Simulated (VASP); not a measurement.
# RhPb: cell size against the level of theory

Aim: relax RhPb at several levels and hold each cell against experiment. The levels: LDA, PBEsol, r2SCAN, r2SCAN + rVV10, rev-vdW-DF2, AM05, SCAN and PBEsol + D3(BJ). The start is a cell from a database of measured crystal structures.

Main program and level: VASP 6.6.1; LDA; plane waves and PAW (Rh_pv, Pb_d), in the first sound run; inputs show where later runs differ.

## Step 1: The starting structure

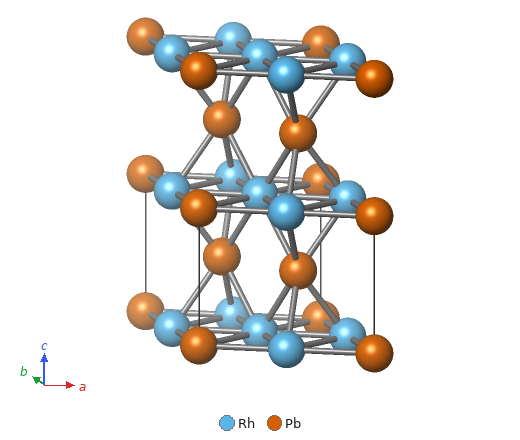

Start, viewed slightly off an axis; rhodium blue, lead orange. 1×1×2 cells are drawn. Some periodic images of atoms are drawn too.

Coordinates:

```
Rh Pb
1.0
     5.67800    0.00000    0.00000
    -2.83900    4.91729    0.00000
     0.00000    0.00000    4.42800
Rh Pb
3 3
Direct
  0.50000 0.00000 0.00000
  0.50000 0.50000 0.00000
  0.00000 0.50000 0.00000
  0.33333 0.66667 0.50000
  0.66667 0.33333 0.50000
  0.00000 0.00000 0.00000
```

## Step 2: Relaxation with LDA

The start need not lie at this functional's minimum. ISIF = 3 frees volume, shape and positions, and EDIFFG sets the threshold on forces and stress at which the search stops. LDA, the lowest rung, knows the local density alone.

INCAR

```
SYSTEM = RhPb
PREC = Accurate
ENCUT = 520
EDIFF = 1E-06
NELM = 100
ISMEAR = -1
SIGMA = 0.05
LREAL = .FALSE.
ALGO = Normal
GGA = CA
NBANDS = 53
LASPH = .TRUE.
LORBIT = 11
LWAVE = .FALSE.
LCHARG = .FALSE.
KPAR = 4
IBRION = 2
NSW = 60
ISIF = 3
EDIFFG = -0.01
```

POSCAR

```
RhPb
1.0
    5.6780000000      0.0000000000      0.0000000000
   -2.8390000000      4.9172922427      0.0000000000
    0.0000000000      0.0000000000      4.4280000000
Rh Pb
3 3
Direct
    0.5000000000      0.0000000000      0.0000000000
    0.5000000000      0.5000000000      0.0000000000
    0.0000000000      0.5000000000      0.0000000000
    0.3333333333      0.6666666667      0.5000000000
    0.6666666667      0.3333333333      0.5000000000
    0.0000000000      0.0000000000      0.0000000000
```

KPOINTS

```
Automatic mesh
0
Gamma
5 5 5
0 0 0
```

PAW data sets: Rh_pv and Pb_d (PBE family, release 64).

Launch:

```
mpirun -np 4 vasp_std
```

Output:

```text
[banner, memory and clock lines left out]
running    4 mpi-ranks, on    1 nodes
 distrk:  each k-point on    1 cores,    4 groups
 distr:  one band on    1 cores,    1 groups

 POSCAR found type information on POSCAR RhPb
 POSCAR found :  2 types and       6 ions
|                                                                             |
|               ----> ADVICE to this user running VASP <----                  |
|                                                                             |
|     You enforced a specific xc type in the INCAR file but a different       |
|     [... a line on the potential file left out ...]
|     I HOPE YOU KNOW WHAT YOU ARE DOING!                                     |
|                                                                             |

 LDA part: xc-table for (Slater(with rela. corr.)+CA(PZ))
 , standard interpolation
 POSCAR, INCAR and KPOINTS ok, starting setup
 FFT: planning ... GRIDC
 FFT: planning ... GRID_SOFT
 FFT: planning ... GRID
 WAVECAR not read
 entering main loop
       N       E                     dE             d eps       ncg     rms          rms(c)
DAV:   1     0.125664754018E+04    0.12566E+04   -0.45832E+04  1630   0.208E+03
DAV:   2     0.963151302809E+02   -0.11603E+04   -0.11305E+04  1606   0.628E+02
DAV:   3    -0.339138892855E+02   -0.13023E+03   -0.12336E+03  1717   0.230E+02
DAV:   4    -0.408918908887E+02   -0.69780E+01   -0.68437E+01  2028   0.537E+01
DAV:   5    -0.411316033791E+02   -0.23971E+00   -0.23951E+00  2163   0.979E+00    0.134E+01
DAV:   6    -0.398418792186E+02    0.12897E+01   -0.20164E+00  1934   0.115E+01    0.574E+00
DAV:   7    -0.395371982839E+02    0.30468E+00   -0.89302E-01  1993   0.676E+00    0.194E+00
DAV:   8    -0.395115709280E+02    0.25627E-01   -0.20188E-01  1844   0.333E+00    0.515E-01
DAV:   9    -0.395065881317E+02    0.49828E-02   -0.25427E-02  1880   0.160E+00    0.109E-01
DAV:  10    -0.395066186896E+02   -0.30558E-04   -0.26537E-03  2064   0.558E-01    0.541E-02
DAV:  11    -0.395066063385E+02    0.12351E-04   -0.28940E-04  2070   0.115E-01    0.113E-02
DAV:  12    -0.395066059548E+02    0.38369E-06   -0.23322E-05  1827   0.488E-02    0.697E-03
DAV:  13    -0.395066063761E+02   -0.42132E-06   -0.26261E-06  1416   0.117E-02
   1 F= -.39506606E+02 E0= -.39497081E+02  d E =-.395066E+02
 curvature:   0.00 expect dE= 0.000E+00 dE for cont linesearch  0.000E+00
 trial: gam= 0.00000 g(F)=  0.280E-47 g(S)=  0.145E+00 ort = 0.000E+00 (trialstep = 0.100E+01)
 search vector abs. value=  0.145E+00
 bond charge predicted
       N       E                     dE             d eps       ncg     rms          rms(c)
DAV:   1    -0.456356752435E+02   -0.61291E+01   -0.11741E+02  1909   0.981E+01    0.203E+01
DAV:   2    -0.410819657334E+02    0.45537E+01   -0.33612E+01  1678   0.412E+01    0.759E+00
DAV:   3    -0.395774623740E+02    0.15045E+01   -0.50315E+00  1951   0.187E+01    0.246E+00
DAV:   4    -0.394755993282E+02    0.10186E+00   -0.61474E-01  2028   0.604E+00    0.120E+00
DAV:   5    -0.394718023684E+02    0.37970E-02   -0.48389E-02  1798   0.159E+00    0.736E-01
DAV:   6    -0.394697438390E+02    0.20585E-02   -0.14813E-02  2084   0.779E-01    0.839E-02
DAV:   7    -0.394697889714E+02   -0.45132E-04   -0.16773E-03  2105   0.279E-01    0.434E-02
DAV:   8    -0.394697554050E+02    0.33566E-04   -0.14331E-04  1921   0.124E-01    0.173E-02
DAV:   9    -0.394697522781E+02    0.31269E-05   -0.18781E-05  2060   0.356E-02    0.541E-03
DAV:  10    -0.394697523690E+02   -0.90891E-07   -0.30628E-06  1300   0.169E-02
   2 F= -.39469752E+02 E0= -.39460694E+02  d E =0.368540E-01
[...]
3 F= -.39536947E+02 E0= -.39527719E+02  d E =-.303409E-01
[...]
4 F= -.39536946E+02 E0= -.39527729E+02  d E =-.303394E-01
 curvature:  -0.18 expect dE=-0.410E-03 dE for cont linesearch -0.481E-05
 ZBRENT: accuracy reached
 trial: gam= 0.02872 g(F)=  0.116E-48 g(S)=  0.222E-02 ort =-0.194E-02 (trialstep = 0.883E+00)
 search vector abs. value=  0.223E-02
 bond charge predicted
       N       E                     dE             d eps       ncg     rms          rms(c)
DAV:   1    -0.395517170964E+02   -0.14771E-01   -0.49671E-01  1914   0.419E+00    0.590E-01
DAV:   2    -0.395419308861E+02    0.97862E-02   -0.22780E-02  1955   0.161E+00    0.338E-01
DAV:   3    -0.395387538068E+02    0.31771E-02   -0.65315E-03  2186   0.699E-01    0.166E-01
DAV:   4    -0.395379603322E+02    0.79347E-03   -0.29231E-03  1989   0.355E-01    0.270E-02
DAV:   5    -0.395379739793E+02   -0.13647E-04   -0.31464E-04  2070   0.191E-01    0.154E-02
DAV:   6    -0.395379746677E+02   -0.68842E-06   -0.24243E-05  1934   0.365E-02    0.571E-03
DAV:   7    -0.395379747766E+02   -0.10881E-06   -0.19048E-06  1035   0.106E-02
   5 F= -.39537975E+02 E0= -.39529030E+02  d E =-.102896E-02
 trial-energy change:   -0.001029  1 .order   -0.000992   -0.001914   -0.000069
 step:   0.9128(harm=  0.9165)  dis= 0.00000  next Energy=   -39.537976 (dE=-0.103E-02)
 reached required accuracy - stopping structural energy minimisation
```

It took 89 s on 4 MPI ranks of Intel Xeon 6975P-C (Granite Rapids), shared host; peak memory 1 GiB; 5.9 min of CPU time.

The logs omit lines about the potential files and the build; timing stands in the text.

From OUTCAR (step 2):

```text
ion  position               nearest neighbor table
   1  0.500  0.000  0.000-   4 2.75   5 2.75   4 2.75   5 2.75   6 2.84   6 2.84   2 2.84   2 2.84
                             3 2.84   3 2.84
   2  0.500  0.500  0.000-   4 2.75   5 2.75   4 2.75   5 2.75   3 2.84   3 2.84   6 2.84   1 2.84
                             1 2.84   6 2.84
   3  0.000  0.500  0.000-   4 2.75   5 2.75   4 2.75   5 2.75   2 2.84   2 2.84   6 2.84   6 2.84
                             1 2.84   1 2.84
   4  0.333  0.667  0.500-   3 2.75   3 2.75   1 2.75   1 2.75   2 2.75   2 2.75   5 3.28   5 3.28
                             5 3.28   6 3.96   6 3.96   6 3.96   6 3.96   6 3.96   6 3.96
   5  0.667  0.333  0.500-   3 2.75   3 2.75   1 2.75   1 2.75   2 2.75   2 2.75   4 3.28   4 3.28
                             4 3.28   6 3.96   6 3.96   6 3.96   6 3.96   6 3.96   6 3.96
   6  0.000  0.000  0.000-   1 2.84   1 2.84   3 2.84   3 2.84   2 2.84   2 2.84   5 3.96   4 3.96
                             5 3.96   4 3.96   5 3.96   4 3.96   4 3.96   5 3.96   4 3.96   4 3.96

  LATTYP: Found a hexagonal cell.
 ALAT       =     5.6780000000
 C/A-ratio  =     0.7798520606

 Subroutine GETGRP returns: Found 24 space group operations
 (whereof 24 operations were pure point group operations)

The static configuration has the point symmetry D_6h.

 Found     15 irreducible k-points:

   k-points           NKPTS =     15   k-points in BZ     NKDIM =     15   number of bands    NBANDS=     53

   dimension x,y,z NGX =    42 NGY =   42 NGZ =   36
   dimension x,y,z NGXF=    84 NGYF=   84 NGZF=   72

   ENCUT  =  520.0 eV  38.22 Ry    6.18 a.u.  10.56 10.56  8.23*2*pi/ulx,y,z

   NELECT =      87.0000    total number of electrons

 k-points in reciprocal lattice and weights: Automatic mesh
   0.00000000  0.00000000  0.00000000       0.008
   0.20000000 -0.00000000  0.00000000       0.048
   0.40000000 -0.00000000  0.00000000       0.048
   0.20000000  0.20000000  0.00000000       0.048
   0.40000000  0.20000000  0.00000000       0.048
   0.00000000  0.00000000  0.20000000       0.016
   0.20000000 -0.00000000  0.20000000       0.096
   0.40000000 -0.00000000  0.20000000       0.096
   0.20000000  0.20000000  0.20000000       0.096
[...]
0.20000000  0.20000000  0.40000000       0.096
   0.40000000  0.20000000  0.40000000       0.096

 average (electrostatic) potential at core
       1 -72.2335       2 -72.2335       3 -72.2335       4 -87.7250       5 -87.7250
       6 -87.8678

 E-fermi :   9.2061

 k-point     1 :       0.0000    0.0000    0.0000
  band No.  band energies     occupation
    ...
     39       8.3462      2.00000
     40       8.4275      2.00000
     41       8.4275      2.00000
     42       8.4687      2.00000
     43       8.4687      2.00000
     44       9.3486      0.10928
     45      10.0309      0.00000
     46      11.4624      0.00000
     47      11.4624      0.00000
     48      12.3266      0.00000
    ...

 k-point     2 :       0.2000   -0.0000    0.0000
  band No.  band energies     occupation
    ...
     39       8.1898      2.00000
     40       8.4022      2.00000
     41       8.4496      2.00000
     42       8.6631      1.99996
     43       9.2592      0.51361
     44      10.0611      0.00000
     45      10.0887      0.00000
     46      11.6642      0.00000
     47      11.7007      0.00000
     48      12.4452      0.00000
    ...

 k-point     3 :       0.4000   -0.0000    0.0000
  band No.  band energies     occupation
    ...
     38       7.2723      2.00000
     39       7.7928      2.00000
     40       8.0809      2.00000
     41       8.3853      2.00000
     42       8.4408      2.00000
     43      10.2002      0.00000
     44      10.3799      0.00000
     45      10.6020      0.00000
     46      11.4638      0.00000
     47      12.0435      0.00000
    ...

  Total        0.0359294      0.0359294      0.0525595      0.0000000      0.0000000      0.0000000
  in kB        0.4768762      0.4768762      0.6976002      0.0000000      0.0000000      0.0000000
  external PRESSURE =       0.5504509 kB  Pullay stress =       0.0000000 kB

  energy-cutoff  :      520.00
  volume of cell :      120.71
      direct lattice vectors                 reciprocal lattice vectors
     5.618112559 -0.000000000 -0.000000000     0.177995722  0.102765878 -0.000000000
    -2.809056280  4.865428198 -0.000000000     0.000000000  0.205531756 -0.000000000
     0.000000000  0.000000000  4.416151377     0.000000000  0.000000000  0.226441513

 POSITION                                       TOTAL-FORCE (eV/Angst)
 -----------------------------------------------------------------------------------
      2.80906     -0.00000     -0.00000        -0.000000      0.000000     -0.000000
      1.40453      2.43271     -0.00000        -0.000000      0.000000     -0.000000
     -1.40453      2.43271     -0.00000        -0.000000      0.000000     -0.000000
     -0.00000      3.24362      2.20808        -0.000000     -0.000000      0.000000
      2.80906      1.62181      2.20808         0.000000      0.000000     -0.000000
     -2.80906      4.86543     -0.00000        -0.000000      0.000000     -0.000000
 -----------------------------------------------------------------------------------
    total drift:                                0.000000     -0.000000     -0.000000

  FREE ENERGIE OF THE ION-ELECTRON SYSTEM (eV)
  ---------------------------------------------------
  free  energy   TOTEN  =       -39.5379747766 eV

  energy  without entropy=      -39.5200857669  energy(sigma->0) =      -39.52903027

 reached required accuracy - stopping structural energy minimisation

 total charge
# of ion       s       p       d       tot
------------------------------------------
    1        0.313   6.232   7.351  13.897
    2        0.313   6.232   7.351  13.897
    3        0.313   6.232   7.351  13.897
    4        1.238   1.019   9.871  12.128
    5        1.238   1.019   9.871  12.128
    6        1.265   0.882   9.857  12.004
--------------------------------------------------
tot          4.681  21.616  51.655  77.952

[... 3 further parts left out ...]
```

CONTCAR:

```
RhPb
   1.00000000000000
     5.6181125592500543   -0.0000000000000000   -0.0000000000000000
    -2.8090562796250271    4.8654281976425340   -0.0000000000000000
     0.0000000000000000    0.0000000000000000    4.4161513768906264
  Rh              Pb
     3     3
Direct
     0.5000000000000000    0.0000000000000000    0.0000000000000000
     0.5000000000000000    0.5000000000000000    0.0000000000000000
     0.0000000000000000    0.5000000000000000    0.0000000000000000
     0.3333333332999970    0.6666666667000030    0.5000000000000000
     0.6666666667000030    0.3333333332999970    0.5000000000000000
     0.0000000000000000    1.0000000000000000    0.0000000000000000
```

This run has no spin polarisation. Its electron count is odd, so without a moment it is a metal by construction. The k-mesh is coarse for a metal. The PAW data sets were made with PBE, though LDA sets exist; this is a small mismatch. The run keeps the 24 symmetry operations of its start, so it cannot find a distortion of lower symmetry.

Relaxation path:

```csv
step,energy less that of the first step (eV),largest force (eV/Å),pressure (GPa),volume (Å³)
1,0.0000,0.0000,-3.12,123.63
2,0.0369,0.0000,5.45,116.59
3,-0.0303,0.0000,0.04,120.72
4,-0.0303,0.0000,0.12,120.66
5,-0.0314,0.0000,0.06,120.71
```

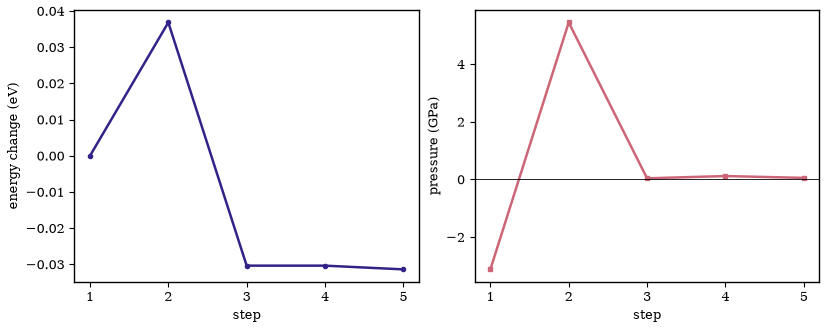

Energy and pressure along the relaxation.

```csv
"conventional cell, symmetrised",before,after,change
a (Å),5.678,5.618,-1.1 %
b (Å),5.678,5.618,-1.1 %
c (Å),4.428,4.416,-0.3 %
volume (Å³/atom),20.61,20.12,-2.4 %
```

Final coordinates:

```
Rh Pb
1.0
     5.61811    0.00000    0.00000
    -2.80906    4.86543    0.00000
     0.00000    0.00000    4.41615
Rh Pb
3 3
Direct
  0.50000 0.00000 0.00000
  0.50000 0.50000 0.00000
  0.00000 0.50000 0.00000
  0.33333 0.66667 0.50000
  0.66667 0.33333 0.50000
  0.00000 0.00000 0.00000
```

This step gave:

- electrons: 87
- bands: 53
- irreducible k points: 15
- symmetry operations: 24
- free energy (TOTEN): -39.54 eV
- energy at zero smearing: -39.53 eV
- Fermi energy: 9.206 eV
- pressure: 0.05505 GPa
- metallic: yes
- SCF cycles over all ionic steps: 44

It ends with forces that vanish by symmetry and a pressure of 0.06 GPa. The volume lies -2.4 % from that of the database's start, which holds the thermal and zero-point expansion of its experiment. The conventional cell has a = 5.618 and c = 4.416 Å.

(Part 1 of 3 ends here.)

[Lines on the potential files, build, host, timing and source positions are cut from VASP's logs without a mark.]

[Logs are printed without paths, hosts, clocks, repeated set-up lines and the standing remarks that a program may print on its own settings, such as how far it seeks lower states.]

[Hosts, paths, dates, database ids (printed as entryN), source tags and the programs' standing remarks are cut or masked in the printed files.]

[A measured line is paired with the nearest computed mode of its activity, which favours agreement.]

[In band tables of VASP the shares of atoms and orbitals are scaled to a sum of 1 inside the atoms' spheres.]
